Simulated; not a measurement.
**How the smearing shapes the phonons of LaSe (Fm-3m)**

Aim: see how the phonons of LaSe (Fm-3m) along the first symmetry line respond to the electronic smearing.

Program: an electronic-structure code. Level of theory: DFT PBEsol, scalar-relativistic, plane waves, PAW. Results are calculated unless marked as measured.

## (1) The starting structure

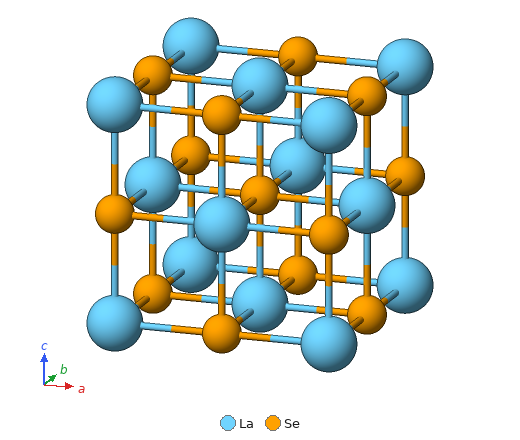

The cell as given, slightly off an axis (lanthanum blue, selenium orange). This picture shows the conventional cell, with its axes. Some periodic images of atoms are drawn too.

## (2) Relaxation

The structure is brought to rest under this functional.

input.yaml reads:

```yaml
crystal:
  lattice:
    - [0.0, 3.03, 3.03]
    - [3.03, 0.0, 3.03]
    - [3.03, 3.03, 0.0]
  atoms:
    - { symbol: La, position: [0.0, 0.0, 0.0] }
    - { symbol: Se, position: [0.5, 0.5, 0.5] }
kpoints:
  mp_grid: { grid: [8, 8, 8] }
hamiltonian:
  xc: pbesol
scf:
  occupations: { method: gaussian, width: 0.1 }
output:
  forces: true
  stress: true
  eigenvalues: true
relax:
  adjacent_minimum: "off"
  f_tol: 0.005
  max_steps: 80
  cell: { stress_tol: 0.05 }
```

Started as:

```bash
$ dft run input.yaml --threads 4 --pin off --max-ram 8192MiB --backend cpu --events-out ev --progress --plain --runs-dir out
```

Numbers of over 12 decimals in the logs are rounded to 6 here.

What it wrote:

```text
[the first part of the log is left out]
  E_xc         = -243.125511
  E_vxc        = -247.312542  (∫ρ·V_xc dr)
  E_paw        = -7197.307768  (= ΣΔE_a)
  E_vpaw       = 152.244354  (= ΣTr[D̂ρ^β])
  E_aug_tail   = -0.000607  (compensation charges beyond the density's cutoff)
  E_ewald      = -2525.761827
  E_core_change = 1.177960  (= ΣΔE_core)
  E_smearing   = -0.007501  (= −TS)
  E_closure    = -0.000000  (closes the sum)
  Σ components = -11589.538274   (vs F -11589.538274, Δ=0.00e0)
--- Forces (eV/Å), atoms counted from 1 ---
  atom   1  La    -0.00000000     0.00000000     0.00000000
  atom   2  Se     0.00000000    -0.00000000    -0.00000000
  max |Σ_I F_I| component: 4.44e-31 eV/Å
--- Stress (GPa, compression-positive) ---
        0.001978       0.000000      -0.000000
        0.000000       0.001978       0.000000
       -0.000000       0.000000       0.001978
  P = ⅓ Tr σ = 0.0020 GPa (0.020 kbar)
--- Band table (eV; the first three rows and the last of 29) ---
  k-point 0: bands = ["-36.1861", "-36.1861", "-36.1764", "-36.1764", "-36.1764", "-20.8395", "-4.4108", "-4.4108", "-4.4108", "-1.8622", "9.3873", "9.3873", "9.3873", "12.3998", "12.3998", "12.3998", "13.3311", "13.3311"]
  k-point 1: bands = ["-36.1861", "-36.1861", "-36.1764", "-36.1764", "-36.1764", "-20.8312", "-4.6243", "-4.4164", "-4.4164", "-1.6021", "8.7810", "9.0461", "9.0461", "12.3617", "12.6132", "12.6132", "13.6400", "13.6400"]
  k-point 2: bands = ["-36.1861", "-36.1861", "-36.1764", "-36.1763", "-36.1763", "-20.8113", "-5.0331", "-4.4298", "-4.4298", "-1.0726", "7.7305", "8.4312", "8.4312", "12.4959", "13.1228", "13.1228", "13.9024", "13.9024"]
  k-point 28: bands = ["-36.1862", "-36.1861", "-36.1763", "-36.1763", "-36.1762", "-20.7645", "-4.8395", "-4.8067", "-4.8067", "-1.1962", "7.7754", "8.6243", "8.6243", "12.7616", "12.7616", "13.8908", "13.8908", "13.9553"]
--- Relaxed structure (4 steps of the walk, 3 accepted, 1 SCFs on fresh bases) ---
  F+E_penalty+E_count = -11589.53827376 eV   max|allowed force component| = 8.382e-31 eV/Å   (the final SCF, on the basis selected at the relaxed cell)
  cell:  # Å, volume = 54.5580 Å³
    - [0, 3.010299, 3.010299]
    - [3.010299, 0, 3.010299]
    - [3.010299, 3.010299, 0]
  atoms:
    - { symbol: La, position: [0, 0, 0] }
    - { symbol: Se, position: [0.5, 0.5, 0.5] }
```

The job ended after 2.5 s (4 threads of Arm Neoverse V2, shared host; peak memory 0.38 GiB; 8.1 s of CPU time).

Step by step:

```tsv
step	energy less that of the first step (eV)	largest force component (eV/Å)	pressure (GPa)	volume (Å³)
1	0.0000	0.0000	-1.44	55.64
2	0.0009	0.0000	1.71	53.42
3	-0.0050	0.0000	-0.06	54.60
4	-0.0050	0.0000	0.00	54.56
5	-0.0049	0.0000	0.00	54.56
```

The log counts 1 steps on a newly chosen plane-wave basis, not all of them marked here; energy and pressure can jump at such steps. Relaxation step 2 was tried and not accepted.

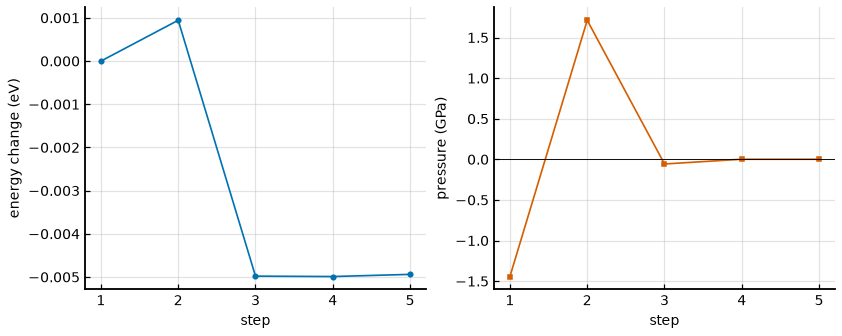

Energy and pressure along the relaxation.

```tsv
conventional cell, symmetrised	before	after	change
a (Å)	6.060	6.021	-0.7 %
b (Å)	6.060	6.021	-0.7 %
c (Å)	6.060	6.021	-0.7 %
volume (Å³/atom)	27.82	27.28	-1.9 %
```

The relaxed structure:

```cif
data_structure
_symmetry_space_group_name_H-M 'P 1'
_symmetry_Int_Tables_number 1
_cell_length_a 4.2572
_cell_length_b 4.2572
_cell_length_c 4.2572
_cell_angle_alpha 60.000
_cell_angle_beta 60.000
_cell_angle_gamma 60.000
_cell_volume 54.56
loop_
_atom_site_label
_atom_site_type_symbol
_atom_site_fract_x
_atom_site_fract_y
_atom_site_fract_z
_atom_site_occupancy
La1 La 0.00000 0.00000 0.00000 1
Se2 Se 0.50000 0.50000 0.50000 1
```

Numbers from this step:

| Property | Result |
| --- | --- |
| pressure | 0.001978 GPa |
| volume per atom | 27.28 Å³ |
| metallic on mesh | yes |
| gap on the k-mesh | 0 eV |

The largest force is now zero by symmetry and the largest stress component 0.0020 GPa, small enough for phonons.

## (3) Wavevectors along a line: Fermi–Dirac smearing of 0.1 eV

Each wavevector is solved by itself, so no interpolation smooths a dip of the branch.

input.yaml reads:

```yaml
crystal:
  lattice:
    - [0.0, 3.0102985335, 3.0102985335]
    - [3.0102985335, 0.0, 3.0102985335]
    - [3.0102985335, 3.0102985335, 0.0]
  atoms:
    - { symbol: La, position: [0.0, 0.0, 0.0] }
    - { symbol: Se, position: [0.5, 0.5, 0.5] }
kpoints:
  mp_grid: { grid: [16, 16, 16] }
hamiltonian:
  xc: pbesol
scf:
  occupations: { method: fermi_dirac, width: 0.1 }
output:
  eigenvalues: true
phonons:
  method: dfpt
  qpoints:
    - [0, 0, 0]
    - [0.0625, 0.0, 0.0625]
    - [0.1875, 0.0, 0.1875]
    - [0.3125, 0.0, 0.3125]
    - [0.4375, 0.0, 0.4375]
```

What it wrote:

```text
[...]
Crystal: 2 atoms, lattice volume = 54.558 Å³
Basis set: ecut = 420 eV, 1067 PW (Γ), exchange–correlation on 60×60×60 points (8 copies of the dense FFT grid, shifted against one another)
Bands: 18, of which v1, the nominal top of the filled ones, is band 14 counted from 1 (13 counted from 0)
Symmetry: 48 space group operations
k-points: 145 of 4096
[...]
SCF iter   1: F=—  HF=-11589.560062 eV  |F-HF|=—  |Δ(HF+E_count)|=         —  Δρ=2.16e-3  dr2=3.53e-3  ethr=1.77e-3  ⟨swp⟩=4.0  Hψ=10389  notcnv=0
[...]
SCF iter   3: F=—  HF=-11589.558378 eV  |F-HF|=—  |Δ(HF+E_count)|=   1.53e-4  Δρ=4.97e-4  dr2=1.99e-4  ethr=3.94e-6  ⟨swp⟩=8.0  Hψ=21484  notcnv=0
automatic band count: the SCF goes on with 22 bands, as 18 were too few: they end inside the smearing window of the response
SCF iter   4: F=—  HF=-11589.558347 eV  |F-HF|=—  |Δ(HF+E_count)|=   3.13e-5  Δρ=1.45e-4  dr2=1.04e-5  ethr=7.38e-7  ⟨swp⟩=2.0  Hψ=5304  notcnv=0
[...]
SCF iter   9: F=-11589.558348 eV  HF=-11589.558348 eV  |F-HF|=5.46e-12  |Δ(HF+E_count)|=  5.28e-11  Δρ=9.61e-8  dr2=3.45e-12  ethr=1.00e-12  ⟨swp⟩=5.8  Hψ=11979  notcnv=0
SCF 1 converged in 9 iterations: F = -11589.558348 eV  dr2 = 3.45e-12
[...]
NSCF: frozen V_eff on 145 k-points
[...]
DFPT response loops at q = (0, 0, 0) (fractional): preconditioner auto → Kerker (q_TF=auto, 2.426 Å⁻¹) (partly filled bands, converged f_vac=0.000); β = 1.00, the filter's whole step (`scf.mixing.beta` (0.50) is not read by the response loops under this deck's `scf.mixing.preconditioner`; to damp them name `kerker` or `kerker_dos`, under which they read `scf.mixing.beta`, and type it under 1.00, their step now; both keys bind the ground state too); Broyden in place of MSR1
[...]
SCF converged after 9 iterations
Free energy (F): -11589.558348 eV
[...]
Internal energy: -11589.519758 eV  (E = F + TS)
E sigma→0 (E₀):  -11589.539053 eV
Entropy (-TS):   -0.038590 eV (-19.295 meV/atom)
Fermi energy:    12.279126 eV
[...]
--- Band table (eV; the first three rows and the last of 145) ---
  k-point 0: bands = [... 10 lower, 9.3860, 9.3860, 9.3860, 12.4008, 12.4008, 12.4008, 13.3324, 13.3324, ... 4 higher]
  k-point 1: bands = [... 10 lower, 9.2104, 9.2896, 9.2896, 12.3859, 12.4571, 12.4571, 13.4311, 13.4311, ... 4 higher]
  k-point 2: bands = [... 10 lower, 8.7799, 9.0449, 9.0449, 12.3631, 12.6144, 12.6144, 13.6426, 13.6426, ... 4 higher]
  k-point 144: bands = [... 10 lower, 7.7743, 8.6235, 8.6235, 12.7636, 12.7636, 13.8962, 13.8962, 13.9604, ... 4 higher]
--- Phonons (Γ-DFPT): 2 representative perturbations + reference (Σ response iterations 6) ---
  ASR residual: 4.524e-5 → 0.000e0 eV/Å²; symmetrization residual: 2.645e-6 eV/Å²
  ASR residual per site (eV/Å²): 3.65e-5 4.52e-5
  Γ frequencies (cm⁻¹): 0.00 0.00 0.00 186.79 186.79 186.79
  non-analytic LO–TO correction: not included (Born effective charges unavailable; polar crystals: no LO–TO splitting at Γ)
--- Phonons (arbitrary-q DFPT): 5 explicit q-points ---
  q = [0, 0, 0] (of the zone-centre solve; hermiticity 8.19e-7, symmetrization 7.91e-12): -0.00 -0.00 -0.00 186.79 186.79 186.79
  q = [0.0625, 0, 0.0625] (4 solved perturbations in 3616 linear systems a pass and spin channel, the states on 1160 of 4096 k-point pairs; hermiticity 8.08e-7, symmetrization 3.86e-11): 10.83 10.83 36.53 184.62 186.40 186.40
[...]
sum rule: each row above includes the acoustic sum rule's correction from the zone centre's row sums; it moved no ω² by more than (0.39 cm⁻¹)²
```

Wall time 5.4 min (4 threads); peak memory 3.3 GiB; 21 min of CPU time.

The column dr2 measures how far the density is from self-consistency, as an energy; F and HF (Harris–Foulkes) agree once it is small.

Each wavevector solved by linear response. Frequency against |q| along the line:

```tsv
|q| along the line (Å⁻¹)	mode 1 = mode 2 (cm⁻¹)	mode 3 (cm⁻¹)	mode 4 (cm⁻¹)	mode 5 = mode 6 (cm⁻¹)
0.000	0	0	187	187
0.131	10.8	36.5	185	186
0.391	32.6	92.8	169	183
0.652	52.9	95.8	163	178
0.913	64.8	74.1	172	176
```

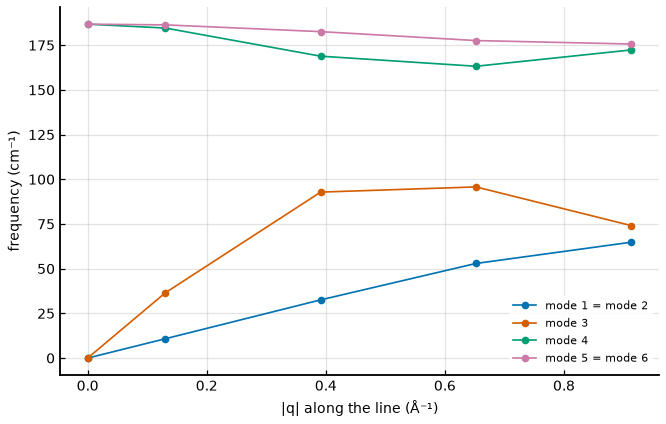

Frequency, plotted against |q| along the line.

## (4) Wavevectors along a line: Fermi–Dirac smearing of 0.25 eV

The smearing blurs the Fermi surface that screens the phonons; a Fermi–Dirac width is an electronic temperature.

input.yaml: that of step 3 with these lines changed.

```diff
@@ -13,3 +13,3 @@
 scf:
-  occupations: { method: fermi_dirac, width: 0.1 }
+  occupations: { method: fermi_dirac, width: 0.25 }
 output:
```

Wider smearing eases the sum over k-points of a metal but moves the result away from its zero-temperature value.

What it wrote:

```text
band count auto-derived: 20 (N_el = 27.0; filled up to band 14; 18 by the electrons, moments and atoms)
[...]
Crystal: 2 atoms, lattice volume = 54.558 Å³
Basis set: ecut = 420 eV, 1067 PW (Γ), exchange–correlation on 60×60×60 points (8 copies of the dense FFT grid, shifted against one another)
Bands: 20, of which v1, the nominal top of the filled ones, is band 14 counted from 1 (13 counted from 0)
Symmetry: 48 space group operations
k-points: 145 of 4096
[...]
SCF iter   1: F=—  HF=-11589.661180 eV  |F-HF|=—  |Δ(HF+E_count)|=         —  Δρ=2.77e-3  dr2=5.08e-3  ethr=1.77e-3  ⟨swp⟩=6.0  Hψ=50305  notcnv=0  defer=481
[...]
SCF iter  10: F=-11589.659350 eV  HF=-11589.659350 eV  |F-HF|=1.82e-12  |Δ(HF+E_count)|=  1.09e-11  Δρ=2.03e-8  dr2=2.92e-13  ethr=1.00e-12  ⟨swp⟩=11.5  Hψ=25969  notcnv=0
SCF 1 converged in 10 iterations: F = -11589.659350 eV  dr2 = 2.92e-13
[...]
SCF converged after 10 iterations
Free energy (F): -11589.659350 eV
[...]
Internal energy: -11589.414227 eV  (E = F + TS)
E sigma→0 (E₀):  -11589.536788 eV
Entropy (-TS):   -0.245123 eV (-122.561 meV/atom)
Fermi energy:    12.231969 eV
[...]
--- Band table (eV; the first three rows and the last of 145) ---
  k-point 0: bands = [... 10 lower, 9.3916, 9.3916, 9.3916, 12.4115, 12.4115, 12.4115, 13.3487, 13.3487, ... 20 higher]
  k-point 1: bands = [... 10 lower, 9.2154, 9.2949, 9.2949, 12.3989, 12.4687, 12.4687, 13.4537, 13.4537, ... 20 higher]
  k-point 2: bands = [... 10 lower, 8.7838, 9.0495, 9.0495, 12.3802, 12.6288, 12.6288, 13.6863, 13.6863, ... 20 higher]
  k-point 144: bands = [... 10 lower, 7.7767, 8.6290, 8.6290, 12.7964, 12.7964, 13.9957, 13.9957, 14.0583, ... 20 higher]
[...]
ASR residual: 4.380e-4 → 0.000e0 eV/Å²; symmetrization residual: 2.639e-7 eV/Å²
  ASR residual per site (eV/Å²): 4.38e-4 8.94e-5
  Γ frequencies (cm⁻¹): 0.00 0.00 0.00 183.85 183.85 183.85
[...]
--- Phonons (arbitrary-q DFPT): 5 explicit q-points ---
[...]
```

It took 7.6 min on 4 threads; peak memory 4.4 GiB.

Each wavevector solved by linear response. Frequency against |q| along the line:

```tsv
|q| along the line (Å⁻¹)	mode 1 = mode 2 (cm⁻¹)	mode 3 (cm⁻¹)	mode 4 (cm⁻¹)	mode 5 = mode 6 (cm⁻¹)
0.000	0	0	184	184
0.131	10.8	36.5	182	183
0.391	32.4	93.3	167	180
0.652	51.8	98.5	162	176
0.913	63.0	74.7	172	175
```

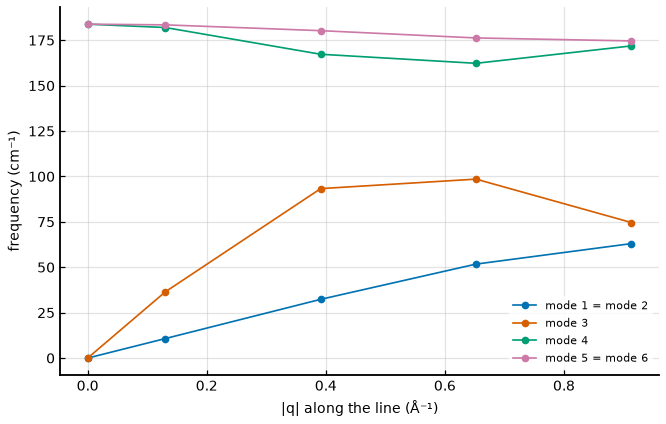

Frequency against |q| along the line.

Against step 3 (now smearing width 0.25 eV), the free energy moves by -50.5 meV an atom.

## (5) Phonons along a line: Fermi–Dirac smearing of 0.04 eV

Each wavevector is solved by itself, so no interpolation smooths a dip of the branch.

input.yaml: that of step 4 with these lines changed.

```diff
@@ -13,3 +13,3 @@
 scf:
-  occupations: { method: fermi_dirac, width: 0.25 }
+  occupations: { method: fermi_dirac, width: 0.04 }
 output:
```

Narrower smearing comes nearer the zero-temperature value but asks more of the mesh.

What it wrote:

```text
[...]
Crystal: 2 atoms, lattice volume = 54.558 Å³
Basis set: ecut = 420 eV, 1067 PW (Γ), exchange–correlation on 60×60×60 points (8 copies of the dense FFT grid, shifted against one another)
Bands: 18, of which v1, the nominal top of the filled ones, is band 14 counted from 1 (13 counted from 0)
Symmetry: 48 space group operations
k-points: 145 of 4096
[...]
SCF iter   1: F=—  HF=-11589.544078 eV  |F-HF|=—  |Δ(HF+E_count)|=         —  Δρ=2.24e-3  dr2=3.81e-3  ethr=1.77e-3  ⟨swp⟩=4.0  Hψ=10439  notcnv=0
[...]
SCF iter   9: F=-11589.542227 eV  HF=-11589.542227 eV  |F-HF|=3.64e-12  |Δ(HF+E_count)|=  2.18e-11  Δρ=5.47e-8  dr2=9.24e-13  ethr=1.00e-12  ⟨swp⟩=5.9  Hψ=11667  notcnv=0
SCF 1 converged in 9 iterations: F = -11589.542227 eV  dr2 = 9.24e-13
[...]
WARN: eigensolver did not converge in 5 slots of this pass, the one above among them; of largest residual over every band (k=73): 1 band(s) unlocked (lowest unlocked band 17, counted from 0; max residual 1.52e-4 eV among the unlocked bands, 1.52e-4 eV over every band); of lowest unlocked band (k=11): band 17
[...]
SCF converged after 9 iterations
Free energy (F): -11589.542227 eV
[...]
Internal energy: -11589.536294 eV  (E = F + TS)
E sigma→0 (E₀):  -11589.539260 eV
Entropy (-TS):   -0.005933 eV (-2.966 meV/atom)
Fermi energy:    12.288813 eV
[...]
--- Band table (eV; the first three rows and the last of 145) ---
  k-point 0: bands = [... 10 lower, 9.3851, 9.3851, 9.3851, 12.3995, 12.3995, 12.3995, 13.3304, 13.3304]
  k-point 1: bands = [... 10 lower, 9.2096, 9.2888, 9.2888, 12.3842, 12.4556, 12.4556, 13.4281, 13.4281]
  k-point 2: bands = [... 10 lower, 8.7792, 9.0442, 9.0442, 12.3609, 12.6125, 12.6125, 13.6368, 13.6368]
  k-point 144: bands = [... 10 lower, 7.7739, 8.6227, 8.6227, 12.7593, 12.7593, 13.8834, 13.8834, 13.9477]
[...]
ASR residual: 8.541e-5 → 0.000e0 eV/Å²; symmetrization residual: 1.764e-6 eV/Å²
  ASR residual per site (eV/Å²): 8.54e-5 1.91e-5
  Γ frequencies (cm⁻¹): 0.00 0.00 0.00 187.44 187.44 187.44
[...]
--- Phonons (arbitrary-q DFPT): 5 explicit q-points ---
[...]
```

Wall time 5.1 min (4 threads); peak memory 3 GiB.

(Continued in part 2 of 2.)

[Logs are printed without paths, hosts, clocks, repeated set-up lines and the standing remarks that a program may print on its own settings, such as how far it seeks lower states.]

[Hosts, paths, dates, database ids (printed as entryN), source tags and the programs' standing remarks are cut or masked in the printed files.]
